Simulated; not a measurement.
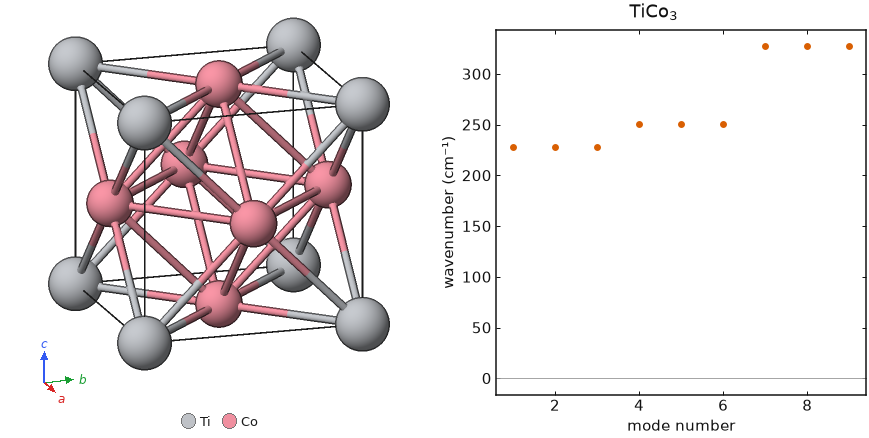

The plot gives the computed zone-centre optical phonon frequencies (the three acoustic modes are left out) for TiCo₃, space group Pm-3m (No. 221). The conventional cell is drawn beside the plot.

Structure:
```cif
data_structure
_symmetry_space_group_name_H-M 'P 1'
_symmetry_Int_Tables_number 1
_cell_length_a 3.4632
_cell_length_b 3.4632
_cell_length_c 3.4632
_cell_angle_alpha 90.000
_cell_angle_beta 90.000
_cell_angle_gamma 90.000
_cell_volume 41.54
loop_
_atom_site_label
_atom_site_type_symbol
_atom_site_fract_x
_atom_site_fract_y
_atom_site_fract_z
_atom_site_occupancy
Ti1 Ti 0.00000 0.00000 0.00000 1
Co1 Co 0.00000 0.50000 0.50000 1
Co2 Co 0.50000 0.00000 0.50000 1
Co3 Co 0.50000 0.50000 0.00000 1
```

Calculation: harmonic phonon frequencies at the zone centre with atoms at rest in the given cell, without the long-range term of polar modes, the three translations left out, imaginary frequencies are negative; plane waves with PAW datasets, Γ-centred k mesh. Level: PBEsol, no spin polarisation.

wave cutoff 420 eV; k mesh 12×12×12; occupations Gaussian; smearing width 0.2 eV; pressure 15 GPa; phonon method linear response.

Q: Are there unstable modes?

A: No frequency is imaginary, so the structure is stable to these displacements (zone-boundary modes weren't tested here).

Q: Where does the highest mode lie?

A: The highest mode lies at 327.4 cm⁻¹.

Q: List the optical modes with their degeneracies.

A: 227.9 (×3), 251.1 (×3), 327.4 (×3) cm⁻¹.

Limits of the calculation: metal sensitive to the k mesh; no spin polarisation, a magnetic state may lie lower.

Time and hardware: the PBEsol phonon run behind this took 85 s on 2 threads of virtual AMD Turin (Zen 5), with a peak memory of 2.1 GiB. The command was `dft run input.yaml --threads 2 --pin off --max-ram 6144MiB --backend cpu --events-out ev --progress --plain --runs-dir out`. The host was shared with other jobs. The program was a development build.
